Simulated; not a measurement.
System: GdAl, space group Pm-3m.

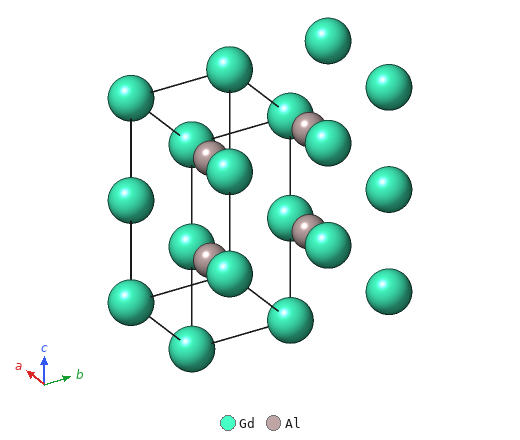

The structure (gadolinium teal, aluminium light grey). 1×2×1 cells are drawn. Some periodic images of atoms are drawn too.

The structure is cubic, space group Pm-3m (No. 221). The conventional cell has a = 3.628 Å, b = 3.628 Å, c = 3.628 Å, α = 90.00°, β = 90.00°, γ = 90.00°. Gd has 8 Al at 3.14 Å nearest. Al has 8 Gd at 3.14 Å nearest. Farther neighbours are not listed.

```xyz
4
Lattice="3.6280 0.0000 0.0000 0.0000 3.6280 0.0000 0.0000 0.0000 7.2559" Properties=species:S:1:pos:R:3 pbc="T T T"
Gd    0.0000    0.0000    0.0000
Gd    0.0000    0.0000    3.6280
Al    1.8140    1.8140    1.8140
Al    1.8140    1.8140    5.4419
```

Computed with an electronic-structure code: PBEsol with U = 6 eV on Gd f; plane-wave spin-polarised DFT, collinear, default PAW files, self-consistent single point. Settings: cutoff 420 eV, 12×12×6 k-mesh, Fermi-Dirac occupations, smearing width 0.1 eV, search for lower states off, initial order antiferro q=(0,0,1/2) +-, supercell matrix ([1, 0, 0], [0, 1, 0], [0, 0, 2]), start orbitals atoms, starting moments 7 -7 0 0 μB. Functional: PBEsol with U = 6 eV on Gd f. The cell is a computed entry of a database, at its computed volume; whether it is the phase that this substance takes at low temperature was not checked, so the results belong to this structure alone. The program's own search for lower states was off in the run that this rests on. The 4f shell is half filled, so it carries no orbital moment to first order.

What does the calculation give for the site moment?

By Hund's rule a half-filled 4f shell holds seven parallel spins, so Gd carries about 7 μB. Opposed moments of equal size cancel, so the cell has no net moment. Symmetry leaves 2 kinds of site among the 4 atoms, and equivalent atoms carry values of equal size. Of the site moment by atom, the largest in size is 7.21 μB, on Gd1.

Site moment by atom:

| atom | site moment (μB) |
| --- | --- |
| Gd1 | 7.21 |
| Gd2 | -7.21 |
| Al3 | 0.00 |
| Al4 | 0.00 |

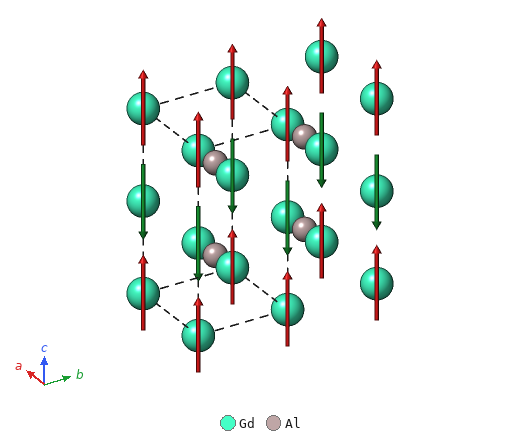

Site moment as arrows, the longest 7.21 μB. Up and down stand for the sign. Arrows give size and sign along the axis of quantisation, drawn up and down the page. The two directions have two colours. 1×2×1 cells are drawn.

The run (SCF, PBEsol+U, spin-polarised, GdAl, 4 atoms, k-mesh 12×12×6, cutoff 420 eV) took 17 s on 2 threads of Arm Neoverse V2, shared host.

[Logs and program files are shortened in this print: banners, set-up blocks, solver, clock and traceback lines can be left out without a mark of their own.]

[Logs are printed without paths, hosts, clocks, repeated set-up lines and the standing remarks that a program may print on its own settings, such as how far it seeks lower states.]

[Hosts, paths, dates, database ids (printed as entryN), source tags and the programs' standing remarks are cut or masked in the printed files.]

[Where a cell is said to come from a database of computed structures, the database is the Materials Project.]
